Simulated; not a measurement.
# CaNbI6: a trial structure relaxed, part 2 of 3

The task: take a trial cell of CaNbI6 to zero force and stress.

DFT PBE, scalar-relativistic, plane waves, PAW. The steps go on from the part before.

### 4 Final relaxation

Contents of input.yaml:

```yaml
crystal:
  lattice:
    - [0.0, 5.36117707, 5.36117707]
    - [5.36117707, 0.0, 5.36117707]
    - [5.36117707, 5.36117707, 0.0]
  atoms:
    - { symbol: Ca, position: [0.0, 0.0, 0.0] }
    - { symbol: Nb, position: [0.5, 0.5, 0.5], spin: 3.19 }
    - { symbol: I, position: [0.5, 0.0, 0.0], spin: -0.36 }
    - { symbol: I, position: [0.0, 0.5, 0.5], spin: -0.36 }
    - { symbol: I, position: [0.0, 0.5, 0.0], spin: -0.36 }
    - { symbol: I, position: [0.5, 0.0, 0.5], spin: -0.36 }
    - { symbol: I, position: [0.0, 0.0, 0.5], spin: -0.36 }
    - { symbol: I, position: [0.5, 0.5, 0.0], spin: -0.36 }
basis:
  ecutwfc: 420
kpoints:
  mp_grid: { grid: [6, 6, 6] }
hamiltonian:
  xc: pbe
scf:
  occupations: { method: gaussian, width: 0.1 }
output:
  forces: true
  stress: true
  eigenvalues: true
  populations: true
  write_density: true
  write_potential: true
  elf: true
  volumetric_format: npy
magnetization:
  spin_polarized: true
relax:
  adjacent_minimum: "off"
  f_tol: 0.01
  max_steps: 80
  cell: { stress_tol: 0.05 }
```

Run with:

```
dft run input.yaml --threads 1 --pin off --max-ram 2560MiB --backend cpu --events-out ev --progress --plain --runs-dir out
```

The log of the run:

```text
Warning: RAYON_NUM_THREADS=1 ignored (pool sized by the plan → 1); use --threads N
Engine: dft, x86_64-unknown-linux-gnu
Pseudopotentials: kind: paw
Pseudopotential: Ca, paw, valence charge 10, recommended cutoff 420 eV (normal), Ca.paw
Pseudopotential: Nb, paw, valence charge 13, recommended cutoff 420 eV (normal), Nb.paw
Pseudopotential: I, paw, valence charge 17, recommended cutoff 420 eV (normal), I.paw
Functional definition: PBE
  parameter kappa = 0.804
  parameter beta = 0.06672455060314922
  exchange = pbe_x(kappa = kappa, mu = beta*pi^2/3)
  correlation = pbe_c(beta = beta)
Crystal: 8 atoms, lattice volume = 308.184 Å³
Basis set: ecut = 420 eV, 5985 PW (Γ), exchange–correlation on 108×108×108 points (8 copies of the dense FFT grid, shifted against one another)
Bands: 79, of which v1, the nominal top of the filled ones, is band 63 counted from 1 (62 counted from 0)
Symmetry: 48 space group operations
Space group: Fm-3m (ITA 225), of the structure as read, at distance tolerance 6.8e-5 Å
Magnetic group: BNS 225.116 (UNI 1618), of the structure as read, at distance tolerance 6.8e-5 Å
k-points: 16 of 216
Non-local potential: Ca, projectors of the file, l = 0: 3, l = 1: 2, l = 2: 2
Non-local potential: Nb, projectors of the file, l = 0: 3, l = 1: 2, l = 2: 2, l = 3: 1
Non-local potential: I, projectors of the file, l = 0: 2, l = 1: 2, l = 2: 2, l = 3: 2
PAW form: soft (Blöchl's): semilocal exchange-correlation on the pseudo side does not see the compensation charge
PAW one-centre angular grid: Ca, 110 points (default); XC on 64 Gauss nodes
PAW one-centre angular grid: Nb, 590 points (default); XC on 64 Gauss nodes
PAW one-centre angular grid: I, 590 points (default); XC on 64 Gauss nodes
Initial density: superposition of atomic densities (chi_scale 0.1, normalization cell, long waves kept (reshape's long-wave potential 0.01 eV rms))
Starting moments: Σ|m| = 5.35 μB on 7 of 8 sites
Initial wavefunctions: pseudopotential atomic-orbital guess
Functional: x = pbe(κ = 0.804, μ = 0.2195149727645171), c = pbe(β = 0.06672455060314922)
SCF iter   1: F=—  HF=-51446.657111 eV  |F-HF|=—  |Δ(HF+E_count)|=         —  Δρ=1.55e-2 (↑1.55e-2 ↓1.46e-2)  dr2=5.17e0  dr2_m=3.48e-2  M=1.581 μB ∫|m|=4.987 μB  β_m=0.30  ethr=3.10e-3  ⟨swp⟩=12.6  Hψ=13144  notcnv=0  defer=8
Mixer restart at iter 1: flushing history
preconditioner: auto → Kerker (q_TF=auto, 2.347 Å⁻¹)  [metal: Δε(μ)=0.013 eV  Ē_g=6.561 eV  σ=0.100 eV  W_gap=0.07  n_scr=64 (ndim 8)  ℏωp=14.8 eV  f_vac=0.002  D(μ)=11.60/eV (n_scr^D=88)]
spin=Collinear: Kerker preconditioning applied to the charge; magnetization (m = ρ↑ − ρ↓) channel mixes plain (no charge-response kernel on spin).
SCF iter   2: F=—  HF=-51445.847992 eV  |F-HF|=—  |Δ(HF+E_count)|=   8.09e-1  Δρ=1.03e-2 (↑1.03e-2 ↓9.23e-3)  dr2=2.23e0  dr2_m=1.50e-2  M=1.566 μB ∫|m|=5.033 μB  β_m=0.55  ethr=3.10e-3  ⟨swp⟩=3.0  Hψ=3370  notcnv=0  defer=163
SCF iter   3: F=—  HF=-51445.230310 eV  |F-HF|=—  |Δ(HF+E_count)|=   6.18e-1  Δρ=2.95e-3 (↑2.95e-3 ↓2.01e-3)  dr2=1.94e-1  dr2_m=3.30e-3  M=1.407 μB ∫|m|=5.010 μB  β_m=0.70  ethr=1.78e-3  ⟨swp⟩=3.6  Hψ=4202  notcnv=0  defer=170
SCF iter   4: F=—  HF=-51445.303076 eV  |F-HF|=—  |Δ(HF+E_count)|=         —  Δρ=2.37e-3 (↑2.37e-3 ↓1.17e-3)  dr2=1.53e-1  dr2_m=2.29e-3  M=1.250 μB ∫|m|=4.972 μB  β_m=0.70  ethr=1.56e-4  ⟨swp⟩=2.9  Hψ=4216  notcnv=0  defer=182
Mixer restart at iter 4: flushing history
SCF iter   5: F=—  HF=-51445.302105 eV  |F-HF|=—  |Δ(HF+E_count)|=   9.71e-4  Δρ=1.02e-3 (↑9.08e-4 ↓1.02e-3)  dr2=4.38e-2  dr2_m=5.68e-4  M=1.231 μB ∫|m|=5.071 μB  β_m=0.85  ethr=1.22e-4  ⟨swp⟩=2.0  Hψ=2745  notcnv=0  defer=183
SCF iter   6: F=—  HF=-51445.297334 eV  |F-HF|=—  |Δ(HF+E_count)|=   4.77e-3  Δρ=1.49e-3 (↑1.49e-3 ↓3.75e-4)  dr2=1.39e-2  dr2_m=1.88e-3  M=1.213 μB ∫|m|=5.292 μB  β_m=0.93  ethr=3.51e-5  ⟨swp⟩=2.1  Hψ=2868  notcnv=0  defer=181
SCF iter   7: F=—  HF=-51445.303617 eV  |F-HF|=—  |Δ(HF+E_count)|=   6.28e-3  Δρ=3.13e-4 (↑3.13e-4 ↓2.13e-4)  dr2=1.12e-3  dr2_m=7.34e-5  M=1.195 μB ∫|m|=5.290 μB  β_m=0.94  ethr=1.12e-5  ⟨swp⟩=2.0  Hψ=3987  notcnv=0  defer=180
SCF iter   8: F=—  HF=-51445.303594 eV  |F-HF|=—  |Δ(HF+E_count)|=   2.29e-5  Δρ=1.03e-4 (↑9.20e-5 ↓1.03e-4)  dr2=5.20e-4  dr2_m=7.11e-6  M=1.181 μB ∫|m|=5.304 μB  β_m=0.95  ethr=8.93e-7  ⟨swp⟩=2.0  Hψ=4515  notcnv=0  defer=181
SCF iter   9: F=—  HF=-51445.303522 eV  |F-HF|=—  |Δ(HF+E_count)|=   7.17e-5  Δρ=5.09e-5 (↑5.09e-5 ↓3.48e-5)  dr2=8.29e-5  dr2_m=1.49e-6  M=1.175 μB ∫|m|=5.326 μB  β_m=0.98  ethr=4.16e-7  ⟨swp⟩=1.1  Hψ=2533  notcnv=0  defer=182
SCF iter  10: F=—  HF=-51445.303516 eV  |F-HF|=—  |Δ(HF+E_count)|=   5.82e-6  Δρ=2.12e-5 (↑2.12e-5 ↓1.30e-5)  dr2=1.18e-5  dr2_m=2.57e-7  M=1.171 μB ∫|m|=5.331 μB  β_m=0.99  ethr=6.63e-8  ⟨swp⟩=2.0  Hψ=3508  notcnv=0  defer=182
SCF iter  11: F=—  HF=-51445.303516 eV  |F-HF|=—  |Δ(HF+E_count)|=   4.41e-8  Δρ=1.65e-5 (↑1.65e-5 ↓5.86e-6)  dr2=4.53e-6  dr2_m=1.65e-7  M=1.171 μB ∫|m|=5.333 μB  β_m=0.99  ethr=9.45e-9  ⟨swp⟩=2.0  Hψ=3329  notcnv=0  defer=182
SCF iter  12: F=—  HF=-51445.303516 eV  |F-HF|=—  |Δ(HF+E_count)|=   5.15e-8  Δρ=1.68e-6 (↑1.68e-6 ↓1.64e-6)  dr2=5.88e-8  dr2_m=2.61e-9  M=1.171 μB ∫|m|=5.331 μB  β_m=1.00  ethr=3.62e-9  ⟨swp⟩=1.5  Hψ=2616  notcnv=0  defer=182
SCF iter  13: F=-51445.303516 eV  HF=-51445.303516 eV  |F-HF|=1.86e-9  |Δ(HF+E_count)|=   2.61e-8  Δρ=6.58e-7 (↑6.58e-7 ↓3.88e-7)  dr2=4.07e-9  dr2_m=2.28e-10  M=1.171 μB ∫|m|=5.331 μB  ethr=4.71e-11  ⟨swp⟩=16.3  Hψ=18228  notcnv=0
SCF 1 converged in 13 iterations: F = -51445.303516 eV  dr2 = 4.07e-9
relax step   1: F+E_penalty+E_count = -51445.30351649 eV  Δ(F+E_penalty+E_count) = +0.000e0 eV  max|allowed force component| = 9.147e-29 eV/Å  Δτ_max = 0.0000 Å  P = -2.495 GPa  Ω = 308.184 Å³  (13 SCF iters, dr2 threshold 1.00e-7 eV, accepted)
[... 19 lines left out ...]
relax step   2: F+E_penalty+E_count = -51445.57464456 eV  Δ(F+E_penalty+E_count) = -2.711e-1 eV  max|allowed force component| = 4.393e-29 eV/Å  Δτ_max = 0.0000 Å  P = -1.137 GPa  Ω = 285.206 Å³  energy of the carried Pulay correction = +2.405e-3 eV  (10 SCF iters, dr2 threshold 8.00e-7 eV, accepted)
[... 19 lines left out ...]
relax step   3: F+E_penalty+E_count = -51445.62035288 eV  Δ(F+E_penalty+E_count) = -4.571e-2 eV  max|allowed force component| = 3.800e-29 eV/Å  Δτ_max = 0.0000 Å  P = +0.391 GPa  Ω = 268.466 Å³  energy of the carried Pulay correction = +4.278e-3 eV  (11 SCF iters, dr2 threshold 8.00e-7 eV, accepted)
[... 14 lines left out ...]
relax step   4: F+E_penalty+E_count = -51445.62434851 eV  Δ(F+E_penalty+E_count) = -3.996e-3 eV  max|allowed force component| = 4.568e-29 eV/Å  Δτ_max = 0.0000 Å  P = -0.036 GPa  Ω = 272.564 Å³  energy of the carried Pulay correction = +3.810e-3 eV  (9 SCF iters, dr2 threshold 3.83e-7 eV, accepted)
[... 15 lines left out ...]
relax step   5: F+E_penalty+E_count = -51445.62044472 eV  Δ(F+E_penalty+E_count) = +3.904e-3 eV  max|allowed force component| = 2.861e-29 eV/Å  Δτ_max = 0.0000 Å  P = -0.038 GPa  Ω = 272.564 Å³  stress off target by 3.84e-2 GPa  SCF on the basis re-selected at this cell (its energy is not comparable with the rows above)  (9 SCF iters)
basis re-selected at this cell: Δ(F+E_penalty+E_count) = +3.904e-3 eV, ΔP = -0.002 GPa vs the last step (what re-selecting the basis moved, of the pressure what is left beyond the Pulay correction that the steps carried, after the strain that the cell walked since its last selection, with what the two solves' SCF thresholds leave and, on support functions, any second-order correction that the steps lacked; it is no measure of the basis error at this ecutwfc). The dense FFT grid was sized anew with the basis: this SCF ran on 50×50×50 points, the steps before it on 54×54×54, so part of this shift can come from that change (see relax.cell in the input reference). This SCF's stress stands 3.84e-2 GPa from its target on what of the cell is left free (relax.cell.stress_tol is 5.00e-2 GPa) and its largest allowed force component is 2.86e-29 eV/Å (relax.f_tol is 1.00e-2 eV/Å): within both
SCF converged after 9 iterations
Magnetization: 1.6235 μB (63.3118 up, 61.6882 down)
Absolute magnetization: 4.5788 μB (∫|ρ↑−ρ↓|, with the PAW one-centre terms)
Spin contamination: 1.1601 ħ² per cell (⟨S²⟩ above its minimum at these occupations)
Per-site moments (μB) at R_I (Å): [(0.006410929273826331, 1.5010264622580058), (2.719384820019972, 1.5010264622580058), (-0.23357099938440395, 1.5010264622580058), (-0.23357099938440323, 1.5010264622580058), (-0.23357099938440362, 1.5010264622580058), (-0.2335709993844045, 1.5010264622580058), (-0.2335709993844033, 1.5010264622580058), (-0.23357099938440368, 1.5010264622580058)]
Free energy (F): -51445.620445 eV
Harris-Foulkes:  -51445.620445 eV  (|F-HF|=7.28e-12)
Internal energy: -51445.569361 eV  (E = F + TS)
E sigma→0 (E₀):  -51445.594903 eV
Entropy (-TS):   -0.051084 eV (-6.386 meV/atom)
Fermi energy:    8.001720 eV
--- Per-component energies (eV) ---
  E_band       = -2434.927025
  E_kinetic    = 1796.834422
  E_local      = -12536.191051  (includes V_loc(G=0)·N_el)
  E_nonlocal   = -361.281645
  E_hartree    = 6237.881066
  E_xc         = -1076.237389
  E_vxc        = -1149.099823  (∫ρ·V_xc dr)
  E_paw        = -32823.942107  (= ΣΔE_a)
  E_vpaw       = -2660.951157  (= ΣTr[D̂ρ^β])
  E_aug_tail   = 0.000067  (compensation charges beyond the density's cutoff)
  E_ewald      = -12682.632724
  E_smearing   = -0.051084  (= −TS)
  E_closure    = 0.000000  (closes the sum)
  Σ components = -51445.620445   (vs F -51445.620445, Δ=0.00e0)
--- Forces (eV/Å), atoms counted from 1 ---
  atom   1  Ca    -0.00000000     0.00000000     0.00000000
  atom   2  Nb     0.00000000    -0.00000000     0.00000000
  atom   3  I      0.00000000    -0.00000000    -0.00000000
  atom   4  I      0.00000000    -0.00000000     0.00000000
  atom   5  I      0.00000000    -0.00000000    -0.00000000
  atom   6  I      0.00000000    -0.00000000     0.00000000
  atom   7  I      0.00000000    -0.00000000    -0.00000000
  atom   8  I      0.00000000    -0.00000000    -0.00000000
  max |Σ_I F_I| component: 2.28e-28 eV/Å
--- Stress (GPa, compression-positive) ---
       -0.038355      -0.000000      -0.000000
       -0.000000      -0.038355      -0.000000
       -0.000000      -0.000000      -0.038355
  P = ⅓ Tr σ = -0.0384 GPa (-0.384 kbar)
--- Band table (eV; the first three rows and the last of 32) ---
  k-point 0 ↑: bands = ["-48.2383", "-36.7203", "-36.7188", "-36.7188", "-36.7188", "-36.7180", "-36.7180", "-36.7057", "-36.7057", "-36.7046", "-36.7046", "-36.7046", "-36.7016", "-36.6921", "-36.6921", "-36.6921", "-36.6871", "-36.6871", "-36.6871", "-36.6357", "-36.6357", "-36.6357", "-36.6348", "-36.6323", "-36.6323", "-36.6323", "-36.6314", "-36.6314", "-36.6307", "-36.6307", "-36.6307", "-34.4385", "-24.3739", "-24.3739", "-24.3739", "-15.3760", "-15.3760", "-15.3760", "-5.2770", "-4.1107", "-4.1107", "-4.1107", "-3.5412", "-3.5412", "3.2296", "3.7213", "3.7213", "3.7213", "4.0489", "4.0489", "4.0489", "6.5179", "6.5179", "6.5179", "7.3170", "7.3170", "7.4603", "7.4603", "7.4603", "7.5631", "8.0586", "8.0586", "8.0586", "8.0773", "8.0773", "8.0773", "8.3564", "8.3564", "9.1318", "10.4363", "10.4363", "10.5158", "10.5158", "10.5158", "13.4811", "14.4512", "14.4512", "14.6460", "14.6460"]
[... 3 lines left out ...]
--- Relaxed structure (4 steps of the walk, 4 accepted, 1 SCFs on fresh bases) ---
  F+E_penalty+E_count = -51445.62044472 eV   max|allowed force component| = 2.861e-29 eV/Å   (the final SCF, on the basis selected at the relaxed cell)
  cell:  # Å, volume = 272.5638 Å³
    - [-1.681472770855545e-33, 5.146113891893766, 5.146113891893766]
    - [5.146113891893766, -4.198905015858022e-33, 5.146113891893766]
    - [5.146113891893766, 5.146113891893766, -2.3518326539333707e-33]
  atoms:
    - { symbol: Ca, position: [1.2328286898200924e-35, -1.0398794521339655e-35, -1.3550298737103723e-35] }
    - { symbol: Nb, position: [0.5, 0.5, 0.5] }
    - { symbol: I, position: [0.5, 0.0, 0.0] }
    - { symbol: I, position: [0.0, 0.5, 0.5] }
    - { symbol: I, position: [0.0, 0.5, 0.0] }
    - { symbol: I, position: [0.5, 0.0, 0.5] }
    - { symbol: I, position: [-1.153462260811736e-34, -1.153462260811736e-34, 0.5] }
    - { symbol: I, position: [0.5, 0.5, 0.0] }
--- Löwdin populations: 8 sites ---
  site symbol       q [e]    m [muB]
     0     Ca      8.4010     0.0064
     1     Nb     12.4349     3.1300
     2      I     17.2638    -0.2610
     3      I     17.2638    -0.2610
     4      I     17.2638    -0.2610
     5      I     17.2638    -0.2610
     6      I     17.2638    -0.2610
     7      I     17.2638    -0.2610
  spilling = 0.004649 (of n_electrons = 125.000000)
```

Wall time 13 min (1 thread of Intel Xeon at 2.70GHz, shared host); peak memory 1.1 GiB.

Relaxation path:

| step | E - E(step 1) (eV/cell) | largest force component (eV/Å) | pressure (GPa) | volume (Å³) |
| --- | --- | --- | --- | --- |
| 1 | 0.0000 | 0.0000 | -2.49 | 308.18 |
| 2 | -0.2711 | 0.0000 | -1.14 | 285.21 |
| 3 | -0.3168 | 0.0000 | 0.39 | 268.47 |
| 4 | -0.3208 | 0.0000 | -0.04 | 272.56 |
| 5 | -0.3169 | 0.0000 | -0.04 | 272.56 |

Step 1 is the start. Step 5 repeats the geometry before it on a plane-wave basis chosen anew for that cell, so its energy need not be comparable with the rows above.

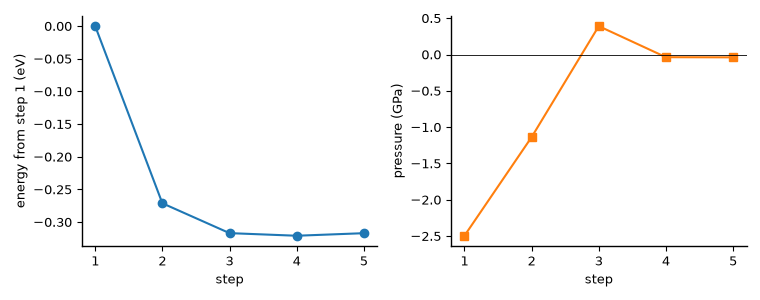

Energy and pressure along the relaxation.

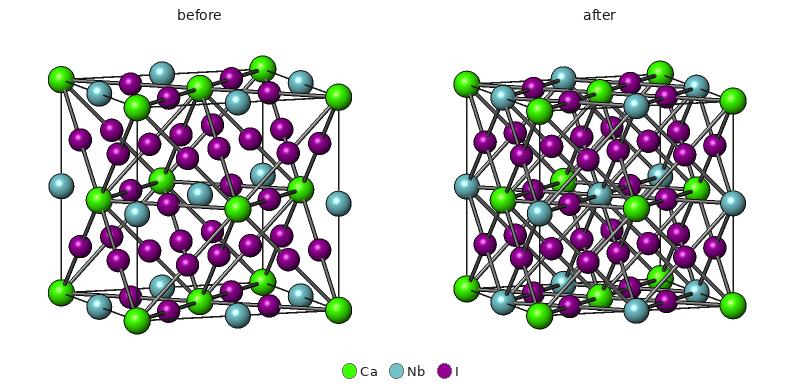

Before and after, at one scale.

Lengths and angles in the start's conventional setting:

|  | before | after | change |
| --- | --- | --- | --- |
| a (Å) | 10.722 | 10.292 | -4.0 % |
| b (Å) | 10.722 | 10.292 | -4.0 % |
| c (Å) | 10.722 | 10.292 | -4.0 % |
| volume (Å³/atom) | 38.52 | 34.07 | -11.6 % |
| shortest distance (Å) | 3.791 | 3.639 | -4.0 % |
| space group (0.01 Å) | Fm-3m | Fm-3m | same |

Forces and stress were held to the start's 48 operations: a distortion of lower symmetry was not tested.

Per atom:

```csv
atom,moment in the atom's sphere (μB),Löwdin electrons
Ca1,0.01,8.40
Nb2,2.72,12.43
I3,-0.23,17.26
I4,-0.23,17.26
I5,-0.23,17.26
I6,-0.23,17.26
I7,-0.23,17.26
I8,-0.23,17.26
```

The Löwdin counts miss 0.58 of the 125 electrons, which the atomic orbitals do not span, so they are no charges.

The maps below are laid out on this run's own conventional cell (a, b, c = 10.292, 10.292, 10.292 Å).

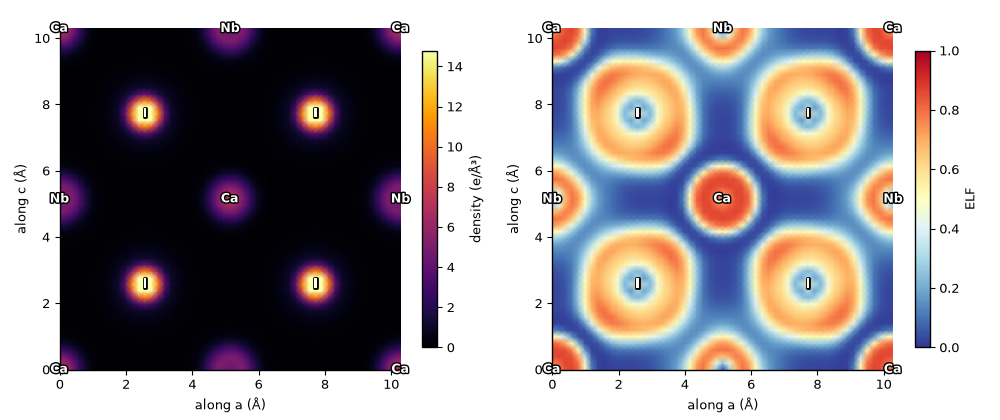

Density (left) and ELF (right) in a lattice plane of the grid's cell (edges 10.29 and 10.29 Å, at 0.000 of the third edge), which holds Ca and Nb and I. Only atoms in the plane are labelled; the density scale stops at 14.79 e/Å³. Both are smooth fields of the valence electrons: close to the nuclei they are not physical.

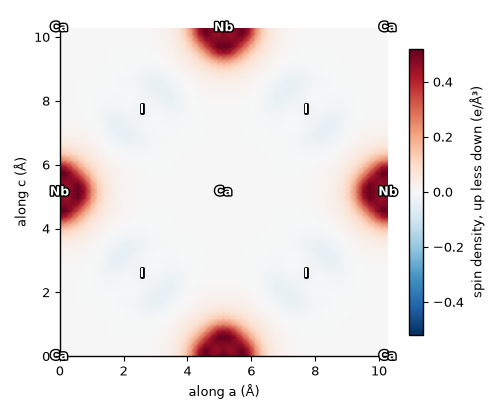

Spin density in a lattice plane of the grid's cell (edges 10.29 and 10.29 Å, at 0.000 of the third edge), which holds Ca and Nb and I.

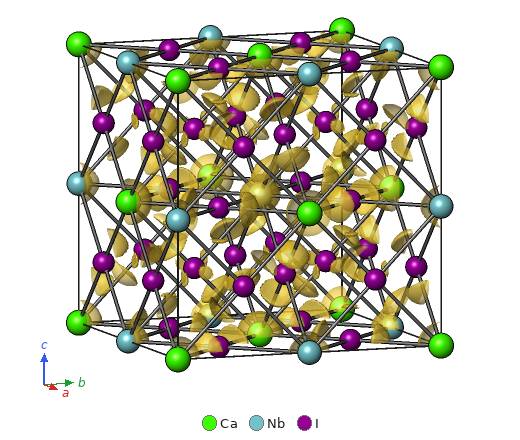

Surface of ELF = 0.74, drawn in one cell.

The highest ELF values outside the cores: 0.80 beside I, off the lines to its neighbours, 1.4 Å from I.

(Part 2 of 3 ends here.)
